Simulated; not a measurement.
# Angle-resolved view of trilayer T-TiS2

Wanted: the bands by layer, the work function or ionisation potential, and valence spectra of trilayer T-TiS2.

Main program and level: unnamed code; DFT, PBEsol, plane-wave PAW, default files, scalar-relativistic.

The database entry behind the starting cell is an old determination (1949), so it need not match the best structure at ambient conditions.

**1. The starting structure**

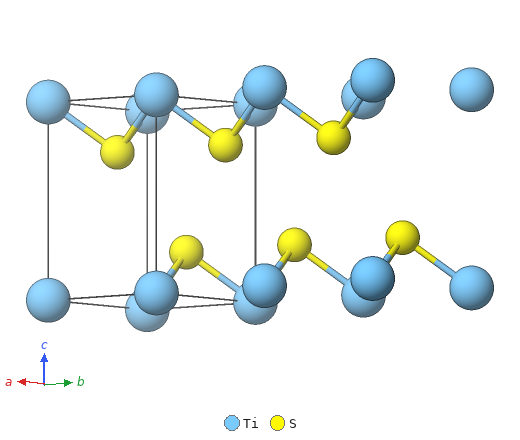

Start, viewed from a free direction; titanium blue, sulfur yellow. 1×3×1 cells are drawn. Bonds to atoms that aren't drawn are left out. Some periodic images of atoms are drawn too.

**2. The crystal that the slab is cut from**

The crystal itself, as given and without relaxation, is the reference for what the surface changes.

The input, input.yaml:

```yaml
crystal:
  lattice:
    - [3.412, 0.0, 0.0]
    - [-1.706, 2.9548786777, 0.0]
    - [0.0, 0.0, 5.695]
  atoms:
    - { symbol: Ti, position: [0.0, 0.0, 0.0] }
    - { symbol: S, position: [0.6666666667, 0.3333333333, 0.75] }
    - { symbol: S, position: [0.3333333333, 0.6666666667, 0.25] }
kpoints:
  mp_grid: { grid: [12, 12, 6] }
scf:
  occupations: { method: fermi_dirac, width: 0.02 }
  n_extra_bands: 12
hamiltonian:
  xc: pbesol
  pseudopotentials: { kind: paw }
output:
  forces: true
  stress: true
  efg: { contact_densities: true }
  dos:
    projected: true
    de: 0.05
    e_range: [-30, 12]
    nscf_kmesh: { grid: [12, 12, 8] }
```

Started as:

```bash
dft run input.yaml --threads 4 --pin off --max-ram 10240MiB --backend cpu --events-out ev --progress --plain --runs-dir out
```

Numbers of over 12 decimals in the logs are rounded to 6 here.

Log:

```text
scf.n_extra_bands = 12 over 12 filled bands (N_el = 24.0): the run solves 24 bands
Engine: dft, aarch64-unknown-linux-gnu
Pseudopotentials: kind: paw
Pseudopotential: Ti, paw, valence charge 12, recommended cutoff 420 eV (normal), Ti.paw
Pseudopotential: S, paw, valence charge 6, recommended cutoff 420 eV (normal), S.paw
Functional definition: PBEsol
  exchange = pbesol_x
  correlation = pbesol_c
Crystal: 3 atoms, lattice volume = 57.417 Å³
Basis set: ecut = 420 eV, 1123 PW (Γ), exchange–correlation on 48×48×80 points (8 copies of the dense FFT grid, shifted against one another)
Bands: 24, of which v1, the nominal top of the filled ones, is band 12 counted from 1 (11 counted from 0)
Symmetry: 12 space group operations
Space group: P-3m1 (ITA 164), of the structure as read, at distance tolerance 3.9e-5 Å
k-points: 100 of 864
Non-local potential: Ti, projectors of the file, l = 0: 3, l = 1: 2, l = 2: 3, l = 3: 1
Non-local potential: S, projectors of the file, l = 0: 2, l = 1: 2, l = 2: 2
PAW form: soft (Blöchl's): semilocal exchange-correlation on the pseudo side does not see the compensation charge
PAW frozen core: Ti, regenerated for the run's functional, and the local potential with it (the file was generated under x = pbe(κ = 0.804, μ = 0.219515), c = pbe(β = 0.066725))
PAW frozen core: S, regenerated for the run's functional, and the local potential with it (the file was generated under x = pbe(κ = 0.804, μ = 0.219515), c = pbe(β = 0.066725))
PAW one-centre angular grid: Ti, 590 points (default); XC on 64 Gauss nodes
PAW one-centre angular grid: S, 110 points (default); XC on 64 Gauss nodes
Initial density: superposition of atomic densities (neutral atoms: chi_scale 0, normalization atom), corrected by the library's trained network
Initial wavefunctions: pseudopotential atomic-orbital guess
Functional: x = pbesol(κ = 0.804, μ = 0.123457), c = pbesol(β = 0.046)
SCF iter   1: F=—  HF=-4247.724565 eV  |F-HF|=—  |Δ(HF+E_count)|=         —  Δρ=4.54e-3  dr2=1.30e-2  ethr=1.77e-3  ⟨swp⟩=5.8  Hψ=11739  notcnv=0  defer=46
preconditioner: auto → Kerker (q_TF=auto, 2.359 Å⁻¹)  [metal: Δε(μ)=0.011 eV  Ē_g=11.664 eV  σ=0.020 eV  W_gap=0.14  n_scr=10 (ndim 8)  ℏωp=19.6 eV  f_vac=0.009  D(μ)=0.76/eV (n_scr^D=2)]
SCF iter   2: F=—  HF=-4247.721719 eV  |F-HF|=—  |Δ(HF+E_count)|=   2.85e-3  Δρ=2.66e-3  dr2=5.37e-3  ethr=5.41e-5  ⟨swp⟩=2.0  Hψ=3724  notcnv=0  defer=675
SCF iter   3: F=—  HF=-4247.720627 eV  |F-HF|=—  |Δ(HF+E_count)|=   1.09e-3  Δρ=5.96e-4  dr2=2.69e-4  ethr=2.24e-5  ⟨swp⟩=2.0  Hψ=2963  notcnv=0  defer=675
SCF iter   4: F=—  HF=-4247.720647 eV  |F-HF|=—  |Δ(HF+E_count)|=   1.99e-5  Δρ=1.82e-4  dr2=3.14e-5  ethr=1.12e-6  ⟨swp⟩=2.0  Hψ=2526  notcnv=0  defer=675
SCF iter   5: F=—  HF=-4247.720650 eV  |F-HF|=—  |Δ(HF+E_count)|=   2.81e-6  Δρ=4.76e-5  dr2=5.47e-6  ethr=1.31e-7  ⟨swp⟩=2.1  Hψ=2324  notcnv=0  defer=675
SCF iter   6: F=—  HF=-4247.720651 eV  |F-HF|=—  |Δ(HF+E_count)|=   7.73e-7  Δρ=2.01e-5  dr2=9.76e-7  ethr=2.28e-8  ⟨swp⟩=2.6  Hψ=2264  notcnv=0  defer=675
SCF iter   7: F=-4247.720651 eV  HF=-4247.720651 eV  |F-HF|=6.76e-10  |Δ(HF+E_count)|=   7.95e-9  Δρ=3.77e-6  dr2=1.35e-8  ethr=4.17e-10  ⟨swp⟩=7.5  Hψ=11795  notcnv=0
SCF 1 converged in 7 iterations: F = -4247.720651 eV  dr2 = 1.35e-8
  greatest PAW one-centre occupation: 0.999 electrons in one spin orbital (limit 2), on the Ti atom at site 0 (counted from 0), in its partial waves of l = 0
NSCF: frozen V_eff on 131 k-points
SCF converged after 7 iterations
Free energy (F): -4247.720651 eV
Harris-Foulkes:  -4247.720651 eV  (|F-HF|=6.76e-10)
Internal energy: -4247.719756 eV  (E = F + TS)
E sigma→0 (E₀):  -4247.720203 eV
Entropy (-TS):   -0.000895 eV (-0.298 meV/atom)
Fermi energy:    7.711776 eV
--- Per-component energies (eV) ---
  E_band       = -215.432684
  E_kinetic    = 483.720808
  E_local      = -1567.925623  (includes V_loc(G=0)·N_el)
  E_nonlocal   = 64.320692
  E_hartree    = 639.583002
  E_xc         = -289.200833
  E_vxc        = -296.577101  (∫ρ·V_xc dr)
  E_paw        = -2189.379745  (= ΣΔE_a)
  E_vpaw       = -178.139417  (= ΣTr[D̂ρ^β])
  E_aug_tail   = 0.000126  (compensation charges beyond the density's cutoff)
  E_ewald      = -1389.101467
  E_core_change = 0.263283  (= ΣΔE_core)
  E_smearing   = -0.000895  (= −TS)
  E_closure    = -0.000000  (closes the sum)
  Σ components = -4247.720651   (vs F -4247.720651, Δ=0.00e0)
--- Forces (eV/Å), atoms counted from 1 ---
  atom   1  Ti    -0.00000000    -0.00000000     0.00000000
  atom   2  S     -0.00000000    -0.00000000     0.28227700
  atom   3  S     -0.00000000     0.00000000    -0.28227700
  max |Σ_I F_I| component: 3.70e-17 eV/Å
--- Stress (GPa, compression-positive) ---
       -4.043501       0.000000       0.000000
        0.000000      -4.043501      -0.000000
        0.000000      -0.000000      -2.561441
  P = ⅓ Tr σ = -3.5495 GPa (-35.495 kbar)
--- PAW observables at the nuclei: V_zz in 10²¹ V/m², potentials from the cell's mean, atoms counted from 1 ---
  atom   1  Ti V_zz =    -2.082536   η = 0.0000   by run symmetry: allowed
            electrostatic potential = -2524.846432 V   contact ρ = 56639.818500 e/Å³
  atom   2  S  V_zz =    -1.069245   η = 0.0000   by run symmetry: allowed
            electrostatic potential = -1633.624057 V   contact ρ = 19702.946331 e/Å³
  atom   3  S  V_zz =    -1.069245   η = 0.0000   by run symmetry: allowed
            electrostatic potential = -1633.624057 V   contact ρ = 19702.946331 e/Å³
--- Band table (eV; the first three rows and the last of 100) ---
  k-point 0: bands = [... 8 lower, 4.9536, 7.7116, 7.8111, 7.8111, 8.1912, 8.1912, 8.5942, 11.1839, ... 8 higher]
  k-point 1: bands = [... 8 lower, 4.9646, 7.0613, 7.7644, 7.7644, 8.1871, 8.1871, 8.8889, 11.2602, ... 8 higher]
  k-point 2: bands = [... 8 lower, 4.9872, 5.9705, 7.6753, 7.6753, 8.1775, 8.1775, 9.1302, 11.4136, ... 8 higher]
  k-point 99: bands = [... 8 lower, 3.8726, 4.6646, 5.5340, 5.5340, 8.8676, 9.1666, 9.1666, 11.3775, ... 8 higher]
```

Wall time 5.4 s (4 threads of Arm Neoverse V1, shared host); peak memory 0.45 GiB; 16 s of CPU time.

This step gave:

```
free energy                                    : -4247.7207 eV
energy at zero smearing                        : -4247.7202 eV
smearing term TS                               : 8.95e-4 eV
Fermi energy                                   : 7.712 eV
symmetry operations                            : 12
pressure                                       : -3.549 GPa
zero of energy                                 : Fermi level
share of occupied states in no projected shell : 0.0096 of the occupied states in the window
DOS at the Fermi level                         : 0.2128 states/eV/cell
```

The spectra weight each projected shell by its atomic cross section (Dirac–Hartree–Slater) and angular factor, for unpolarised light with the analyser at 60° from the beam. Broadening, on top of any smearing of the DOS itself: a Gaussian of 0.45 eV and a Lorentzian of 0.05 eV plus 0.08 times the binding energy (full widths), Fermi edge at 300 K. Curves are cut 10 eV under the photon energy, above any shell that the free atom's threshold puts out of reach, or at the lower edge of the window: 10.9 eV at 21.2 eV, 15.2 eV at 40.8 eV, 15.2 eV at 1486.7 eV, 15.2 eV at 2150 eV and 15.2 eV at 9251.7 eV. Dipole terms alone, which is rough above 3 keV; no background, satellites or final-state effects.

How the area divides among the shells (%):

| shell | 21.2 eV | 40.8 eV | 1486.7 eV | 2150 eV | 9251.7 eV |
| --- | --- | --- | --- | --- | --- |
| Ti 4s | 0.1 | 0.5 | 2.2 | 2.7 | 4.6 |
| Ti 3d | 37.4 | 72.3 | 3.8 | 2.3 | 0.2 |
| S 3s | 0.0 | 11.1 | 57.9 | 65.7 | 85.5 |
| S 3p | 62.4 | 16.1 | 35.8 | 29.1 | 9.6 |

At this lattice the functional leaves a pressure of -3.5 GPa, which narrows the bands against the functional's own equilibrium. At the Fermi level the DOS is 0.21 states/eV a cell, and on the broadened curves Ti 3d holds 53 % of the total there.

(Part 1 of 3 ends here.)

[Logs are printed without paths, hosts, clocks, repeated set-up lines and the standing remarks that a program may print on its own settings, such as how far it seeks lower states.]

[Hosts, paths, dates, database ids (printed as entryN), source tags and the programs' standing remarks are cut or masked in the printed files.]

[Maps of the electrostatic potential energy from the program leave out the sawtooth potential of an applied field or a dipole correction, so their vacuum need not be flat; work functions include it.]
